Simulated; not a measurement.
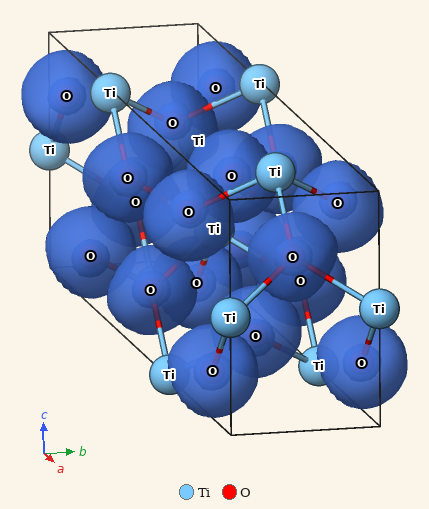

*TiO2. Isosurface of the ELF at 0.7 (blue), seen slightly off an axis. Only the valence region is drawn (cores and ρ < 0.01 e/Å³ removed). Sticks mark near contacts.*

Space group C2/m; a structure from a database of computed crystals, not necessarily the ambient phase.

Computed with an electronic-structure code, Kohn-Sham DFT of a periodic cell, revPBE with D3(BJ), built-in PAW.

In a PAW calculation such maps are meaningful between the atoms, not at the nuclei.

Describe the localisation domains.

The surface consists of twelve regions wrapped around O (the valence shell of each), counted in one cell of 18 atoms. Any copies at cell faces, edges or corners count once. Profiles from the grid: Ti–O (1.96 Å): the ELF peaks at about 0.80 in the valence shell of O, 0.6 Å from its nucleus, and is about 0.20 at the midpoint; no localised pair shows between them.

The revPBE+D3(BJ) cell relaxation behind this (9 atoms in its input) took 2.7 min of wall time on 4 threads of Arm Neoverse V2, with a peak memory of 0.67 GiB. The host was shared, and the program was a development build.
